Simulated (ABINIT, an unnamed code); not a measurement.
## AlPO4 (I-4): G0W0 on several meshes in ABINIT

How does the mesh move the gap of AlPO4 (I-4)?

Main program and level: ABINIT 10.8.3; LDA and many-body steps on it, plane waves.

## Step 1: The starting structure

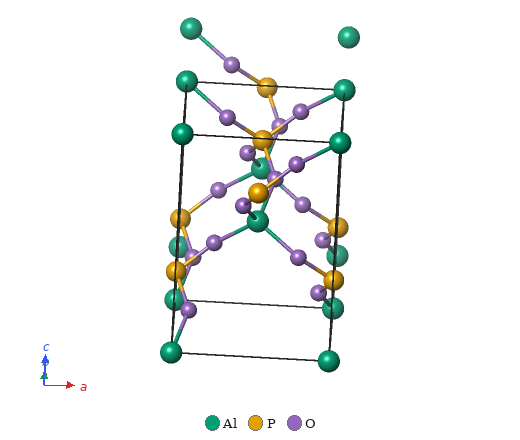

The starting structure, seen slightly off an axis (aluminium teal, phosphorus orange, oxygen purple). 1×2×1 cells are drawn. This picture shows the conventional cell, with its axes. Bonds to atoms that aren't drawn are left out. Some periodic images of atoms are drawn too.

Coordinates:

```cif
data_structure
_symmetry_space_group_name_H-M 'P 1'
_symmetry_Int_Tables_number 1
_cell_length_a 5.1199
_cell_length_b 5.1199
_cell_length_c 5.1199
_cell_angle_alpha 121.277
_cell_angle_beta 121.277
_cell_angle_gamma 87.802
_cell_volume 92.99
loop_
_atom_site_label
_atom_site_type_symbol
_atom_site_fract_x
_atom_site_fract_y
_atom_site_fract_z
_atom_site_occupancy
Al1 Al 0.00000 0.00000 0.00000 1
P2 P 0.75000 0.25000 0.50000 1
O3 O 0.96198 0.59811 0.82492 1
O4 O 0.86295 0.03802 0.63613 1
O5 O 0.77319 0.13705 0.17508 1
O6 O 0.40189 0.22681 0.36387 1
```

The cell and positions are those that the Materials Project relaxed with its own functionals (PBE, PBE+U or r2SCAN), kept fixed.

## Step 2: Empty states on the mesh, 4×4×4 mesh, 321 bands

This step: ABINIT 10.8.3; DFT, LDA, plane waves, norm-conserving pseudopotentials.

The sums over transitions need many empty states on a uniform mesh; this step solves for them.

The input, run.abi:

```
acell 3*1.0 Angstrom
rprim 
  -2.510356154100 2.510356154100 3.689080783300
  2.510356154100 -2.510356154100 3.689080783300
  2.510356154100 2.510356154100 -3.689080783300
ntypat 3
znucl 13 15 8
natom 6
typat 1 2 3 3 3 3
xred 
  0.000000000000 0.000000000000 0.000000000000
  0.750000000000 0.250000000000 0.500000000000
  0.961978630000 0.598111740000 0.824924340000
  0.862945710000 0.038021370000 0.636133110000
  0.773187400000 0.137054290000 0.175075660000
  0.401888260000 0.226812600000 0.363866890000
pp_dirpath "pseudos"
pseudos "Al.upf, P.upf, O.upf"
ecut 36
ngkpt 4 4 4
nshiftk 1
shiftk 0 0 0
kptopt 1
chksymbreak 0
iscf -2
irdden 1
istwfk *1
nband 321
nbdbuf 28
tolwfr 1e-09
nstep 60
prtvol 0
indata_prefix "in"
outdata_prefix "out"
tmpdata_prefix "tmp"
```

Run with:

```bash
OMP_NUM_THREADS=1 mpirun -n 8 abinit run.abi > log
```

Numbers of over 12 decimals in the logs are rounded to 6 here.

What it wrote:

```text
.Version 10.8.3 of ABINIT. v10.8.2 released Aug 2026.

 Symmetries : space group I-4 (# 82); Bravais tI (body-center tetrag.)
[... echo of the input left out ...]
== DATASET  1 ==================================================================
-   mpi_nproc: 8, omp_nthreads: 1 (-1 if OMP is not activated)

--- !DatasetInfo
iteration_state: {dtset: 1, }
dimensions: {natom: 6, nkpt: 14, mband: 321, nsppol: 1, nspinor: 1, nspden: 1, mpw: 6498, }
cutoff_energies: {ecut:  36.0, pawecutdg:  -1.0, }
[...]
4.28062    4.28062    4.28872    4.32712    4.34229    4.34926    4.34927    4.38575
   4.38576    4.39375    4.40399    4.40403    4.42856    4.44027    4.45769    4.45866
   4.45945
 prteigrs : prtvol=0 or 1, do not print more k-points.

== END DATASET(S) ==============================================================
================================================================================

 -outvars: echo values of variables after computation  --------
            nband         321
             nkpt          14
          spgroup          82
 [... the other variables as echoed above ...]

 Calculation completed.
```

Elapsed: 2.6 min, on 8 MPI ranks of AMD EPYC 9R45, shared host; peak memory 1.3 GiB.

This step gave:

```yaml
gap: 5.674 eV
k_of_the_valence_top: 0, 0, 0
k_of_the_conduction_bottom: 0, 0, 0
least_direct_gap: 5.674 eV
k_points_computed: 14
lowest_point_of_the_top_converged_band_above_the_valence_top: 114.6563 eV
```

On this mesh the gap is 5.674 eV.

The density comes from a self-consistent run that is not shown.

## Step 3: Screening, 4×4×4 mesh, 129 bands, screening to 141.5 eV

The RPA dielectric matrix is built and inverted for each q.

This step: RPA screening on LDA, plane waves, norm-conserving pseudopotentials.

run.abi: that of step 2 with these lines changed.

```diff
@@ -24,10 +24,11 @@
 chksymbreak 0
-iscf -2
-irdden 1
 istwfk *1
-nband 321
-nbdbuf 28
-tolwfr 1e-09
-nstep 60
-prtvol 0
+occopt 1
+irdwfk 1
+optdriver 3
+nband 129
+ecuteps 5.2
+inclvkb 2
+awtr 1
+symchi 1
 indata_prefix "in"
```

What it wrote:

```text
.Version 10.8.3 of ABINIT. v10.8.2 released Aug 2026.

 Symmetries : space group I-4 (# 82); Bravais tI (body-center tetrag.)
[... echo of the input left out ...]
== DATASET  1 ==================================================================
-   mpi_nproc: 8, omp_nthreads: 1 (-1 if OMP is not activated)

--- !DatasetInfo
iteration_state: {dtset: 1, }
dimensions: {natom: 6, nkpt: 14, mband: 129, nsppol: 1, nspinor: 1, nspden: 1, mpw: 6498, }
cutoff_energies: {ecut:  36.0, pawecutdg:  -1.0, }
electrons: {nelect:   3.20000000E+01, charge:   0.00000000E+00, occopt:   1.00000000E+00, tsmear:   1.00000000E-02, }

 SCREENING: Calculation of the susceptibility and dielectric matrices

 Based on a program developped by R.W. Godby, V. Olevano, G. Onida, and L. Reining.
 Incorporated in ABINIT by V. Olevano, G.-M. Rignanese, and M. Torrent.
.Using double precision arithmetic ; gwpc =  8

[... cell and pseudopotentials left out ...]
--------------------------------------------------------------------------------

 ==== K-mesh for the wavefunctions ====
 Number of points in the irreducible wedge :    14
[... list of points left out ...]
 Together with  4 symmetry operations and time-reversal symmetry
 yields    64 points in the full Brillouin Zone.

 ==== Q-mesh for the screening function ====
 Number of points in the irreducible wedge :    14
[... list of points left out ...]
 Together with  4 symmetry operations and time-reversal symmetry
 yields    64 points in the full Brillouin Zone.

 setmesh: FFT mesh size selected  =    45x   45x   45
          total number of points  =        91125

 vcoul_init : cutoff-mode = AUXILIARY_FUNCTION
 q-points for optical limit:   1
     1)      0.000010    0.000020    0.000030

- screening: taking advantage of time-reversal symmetry
- Maximum band index for partially occupied states nbvw = 16
- Remaining bands to be divided among processors   nbcw = 113
- Number of bands treated by each node ~14

 Number of electrons calculated from density =   32.0000; Expected =   32.0000
 average of density, n =  0.050992
 r_s =    1.6729
 omega_plasma =   21.7825 [eV]

 calculating chi0 at frequencies [eV] :
  1    0.000000E+00    0.000000E+00
  2    0.000000E+00    2.178251E+01

--------------------------------------------------------------------------------
  q-point number  1        q = ( 0.000000, 0.000000, 0.000000) [r.l.u.]
--------------------------------------------------------------------------------
[... chi0 elements left out ...]
 For q-point:  0.000010 0.000020 0.000030
  dielectric constant =   2.0704
  dielectric constant without local fields =   2.2934

  Average fulfillment of the sum rule on Im[epsilon] for q-point    1 :     60.18  [%]
[... wings left out ...]
  q-point number  2        q = ( 0.250000, 0.000000, 0.000000) [r.l.u.]
--------------------------------------------------------------------------------
[... chi0 elements left out ...]
  Average fulfillment of the sum rule on Im[epsilon] for q-point    2 :     71.02  [%]

 [... 12 further q-points ...]
```

Wall time 94 s (8 MPI ranks); peak memory 6 GiB; 13 min of CPU time.

This step gave:

- ε∞ with local fields, on this mesh, along the program's q direction: 2.070
- the same without local fields: 2.293
- plasma frequency: 21.78 eV
- plane waves in the screening matrix: 347

Local fields lower ε∞ by 10 %.

## Step 4: 4×4×4

The self-energy is evaluated for the states that the input lists, and the levels follow from it, in one-shot runs by the linearised quasiparticle equation.

This step: G0W0 on LDA, plane waves, norm-conserving pseudopotentials.

run.abi: that of step 3 with these lines changed.

```diff
@@ -27,8 +27,15 @@
 irdwfk 1
-optdriver 3
+optdriver 4
 nband 129
+gwcalctyp 0
+ecutsigx 36
+symsigma 1
+nkptgw 1
+kptgw 
+  0.0000000000 0.0000000000 0.0000000000
+bdgw 
+  15 18
 ecuteps 5.2
-inclvkb 2
-awtr 1
-symchi 1
+irdscr 1
+ppmodel 1
 indata_prefix "in"
```

What it wrote:

```text
.Version 10.8.3 of ABINIT. v10.8.2 released Aug 2026.

 Symmetries : space group I-4 (# 82); Bravais tI (body-center tetrag.)
[... echo of the input left out ...]
== DATASET  1 ==================================================================
-   mpi_nproc: 8, omp_nthreads: 1 (-1 if OMP is not activated)

--- !DatasetInfo
iteration_state: {dtset: 1, }
dimensions: {natom: 6, nkpt: 14, mband: 129, nsppol: 1, nspinor: 1, nspden: 1, mpw: 6498, }
cutoff_energies: {ecut:  36.0, pawecutdg:  -1.0, }
electrons: {nelect:   3.20000000E+01, charge:   0.00000000E+00, occopt:   1.00000000E+00, tsmear:   1.00000000E-02, }

 SIGMA: Calculation of the GW corrections

 Based on a program developped by R.W. Godby, V. Olevano, G. Onida, and L. Reining.
 Incorporated in ABINIT by V. Olevano, G.-M. Rignanese, and M. Torrent.
.Using double precision arithmetic ; gwpc =  8

[... cell and pseudopotentials left out ...]
--------------------------------------------------------------------------------

 ==== K-mesh for the wavefunctions ====
 Number of points in the irreducible wedge :    14
[... list of points left out ...]
 Together with  4 symmetry operations and time-reversal symmetry
 yields    64 points in the full Brillouin Zone.

 ==== Q-mesh for screening function ====
 Number of points in the irreducible wedge :    14
[... list of points left out ...]
 Together with  4 symmetry operations and time-reversal symmetry
 yields    64 points in the full Brillouin Zone.

 vcoul_init : cutoff-mode = AUXILIARY_FUNCTION
 q-points for optical limit:   1
     1)      0.000010    0.000020    0.000030
 setmesh: FFT mesh size selected  =    72x   72x   72
          total number of points  =       373248

 Number of electrons calculated from density =   32.0000; Expected =   32.0000
 average of density, n =  0.050992
 r_s =    1.6729
 omega_plasma =   21.7825 [eV]

 === KS Band Gaps ===
  >>>> For spin  1
   Minimum direct gap =   5.6741 [eV], located at k-point      :   0.0000  0.0000  0.0000
   Fundamental gap    =   5.6741 [eV], Top of valence bands at :   0.0000  0.0000  0.0000
                                       Bottom of conduction at :   0.0000  0.0000  0.0000
 SIGMA fundamental parameters:
 PLASMON POLE MODEL  1
 number of plane-waves for SigmaX                 6447
 number of plane-waves for SigmaC and W            347
 number of plane-waves for wavefunctions          6447
 number of bands                                   129
 number of independent spin polarizations            1
 number of spinorial components                      1
 number of k-points in IBZ                          14
 number of q-points in IBZ                          14
 number of symmetry operations                       4
 number of k-points in BZ                           64
 number of q-points in BZ                           64
 number of frequencies for dSigma/dE                 9
 frequency step for dSigma/dE [eV]                0.25
 number of omega for Sigma on real axis              0
 max omega for Sigma on real axis  [eV]           0.00
 zcut for avoiding poles [eV]                     0.10

 EPSILON^-1 parameters (SCR file):
 dimension of the eps^-1 matrix on file            347
 dimension of the eps^-1 matrix used               347
 number of plane-waves for wavefunctions          6447
 number of bands                                   129
 number of q-points in IBZ                          14
 number of frequencies                               2
 number of real frequencies                          1
 number of imag frequencies                          1

 matrix elements of self-energy operator (all in [eV])

 Perturbative Calculation

--- !SelfEnergy_ee
iteration_state: {dtset: 1, }
kpoint     : [   0.000,    0.000,    0.000, ]
spin       : 1
KS_gap     :    5.674
QP_gap     :    8.822
Delta_QP_KS:    3.148
data: !SigmaeeData |
     Band     E0 <VxcDFT>   SigX SigC(E0)      Z dSigC/dE  Sig(E)    E-E0       E
       15  -1.274 -19.565 -25.568   3.966   0.816  -0.225 -21.227  -1.662  -2.936
       16  -1.274 -19.565 -25.568   3.966   0.816  -0.225 -21.227  -1.662  -2.936
       17   4.400  -9.390  -5.053  -2.650   0.881  -0.135  -7.904   1.487   5.886
       18   7.372 -10.449  -4.984  -3.170   0.869  -0.151  -8.455   1.995   9.366

== END DATASET(S) ==============================================================
================================================================================

 -outvars: echo values of variables after computation  --------
           etotal      0.0000000000E+00
            nband         129
             nkpt          14
          spgroup          82
 [... the other variables as echoed above ...]

 Calculation completed.
```

Run time: 6.6 s. Hardware: 8 MPI ranks; peak memory 4.2 GiB.

Numbers from this step:

- G0W0 gap on the points computed: 8.822 eV
- starting gap on the mesh: 5.674 eV
- k of the valence top: 0, 0, 0
- k of the conduction bottom: 0, 0, 0
- Z at the valence top: 0.816
- Z at the conduction bottom: 0.881
- least direct G0W0 gap on the computed points: 8.822 eV

The gap on the mesh goes from 5.67 eV to 8.82 eV, a correction of +3.15 eV.

## Step 5: Empty states on the mesh, 6×6×6 mesh, 141 bands

This step: DFT, LDA, plane waves, norm-conserving pseudopotentials.

run.abi: that of step 4 with these lines changed.

```diff
@@ -19,3 +19,3 @@
 ecut 36
-ngkpt 4 4 4
+ngkpt 6 6 6
 nshiftk 1
@@ -24,18 +24,10 @@
 chksymbreak 0
+iscf -2
+irdden 1
 istwfk *1
-occopt 1
-irdwfk 1
-optdriver 4
-nband 129
-gwcalctyp 0
-ecutsigx 36
-symsigma 1
-nkptgw 1
-kptgw 
-  0.0000000000 0.0000000000 0.0000000000
-bdgw 
-  15 18
-ecuteps 5.2
-irdscr 1
-ppmodel 1
+nband 141
+nbdbuf 12
+tolwfr 1e-09
+nstep 60
+prtvol 0
 indata_prefix "in"
```

What it wrote:

```text
.Version 10.8.3 of ABINIT. v10.8.2 released Aug 2026.

 Symmetries : space group I-4 (# 82); Bravais tI (body-center tetrag.)
[... echo of the input left out ...]
== DATASET  1 ==================================================================
-   mpi_nproc: 8, omp_nthreads: 1 (-1 if OMP is not activated)

--- !DatasetInfo
iteration_state: {dtset: 1, }
dimensions: {natom: 6, nkpt: 36, mband: 141, nsppol: 1, nspinor: 1, nspden: 1, mpw: 6498, }
cutoff_energies: {ecut:  36.0, pawecutdg:  -1.0, }
[...]
2.13811    2.13811    2.13834    2.14183    2.18328    2.23499    2.26047    2.26047
   2.26382    2.27960    2.28336    2.28336    2.29306    2.29848    2.35383    2.35464
   2.35464    2.36871    2.41635    2.41643    2.44963
 prteigrs : prtvol=0 or 1, do not print more k-points.

== END DATASET(S) ==============================================================
================================================================================

 -outvars: echo values of variables after computation  --------
            nband         141
             nkpt          36
          spgroup          82
 [... the other variables as echoed above ...]

 Calculation completed.
```

Elapsed: 89 s, on 8 MPI ranks; peak memory 1.2 GiB.

This step gave:

```yaml
gap: 5.674 eV
k_of_the_valence_top: 0, 0, 0
k_of_the_conduction_bottom: 0, 0, 0
least_direct_gap: 5.674 eV
k_points_computed: 36
lowest_point_of_the_top_converged_band_above_the_valence_top: 62.6757 eV
```

On this mesh the gap is 5.674 eV.

[end of part 1 of 2]

[Paths, hosts, dates, memory and timing lines, banners, echoed tables and standing remarks are left out of the program output.]

[Logs are printed without paths, hosts, clocks, repeated set-up lines and the standing remarks that a program may print on its own settings, such as how far it seeks lower states.]

[Runs of the session that timed out or met a known fault of the program may be left out.]

[Hosts, paths, dates, database ids (printed as entryN), source tags and the programs' standing remarks are cut or masked in the printed files.]

[G0W0 gaps are taken among the corrected bands and points alone; a level outside them can change the order at an edge.]

[Where the unnamed code stands beside ABINIT at settings called matched, ABINIT's density can come from a denser mesh and the files from another edition; pairs whose starting gaps differed by over 0.03 eV were left out, so agreement reads better than it is.]
